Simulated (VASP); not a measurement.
# Where the states of NiSi lie

NiSi in the orthorhombic space group Pnma, a = 5.104 Å, b = 3.284 Å and c = 5.510 Å. Calculated in VASP with the LDA functional (a plane-wave cutoff of 450 eV and 9 × 14 × 9 k-points). The cell was relaxed with LDA. Zero is the Fermi level.

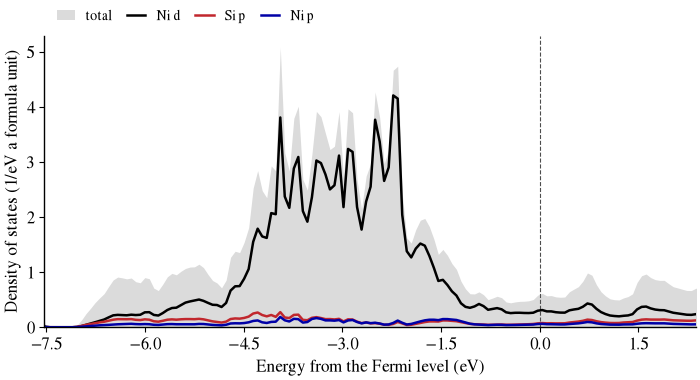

The density of states at the Fermi level is 0.69 per eV and formula unit. From about −7.0 eV up to zero the filled states follow one another without a break and hold 12 electrons a formula unit; taken together they are mostly Ni d (about 70 %). The run's other 2 electrons a formula unit lie deeper. Shares are parts of the total, and like the curves by orbital they count only what lies inside spheres round the atoms.

Cost of the run (VASP, SCF and DOS, LDA, spin-polarised, SiNi, 8 atoms, k-mesh 9×14×9, cutoff 450 eV): 4.8 min of wall time on 2 MPI ranks of Intel Xeon 6975P-C (Granite Rapids), shared host.
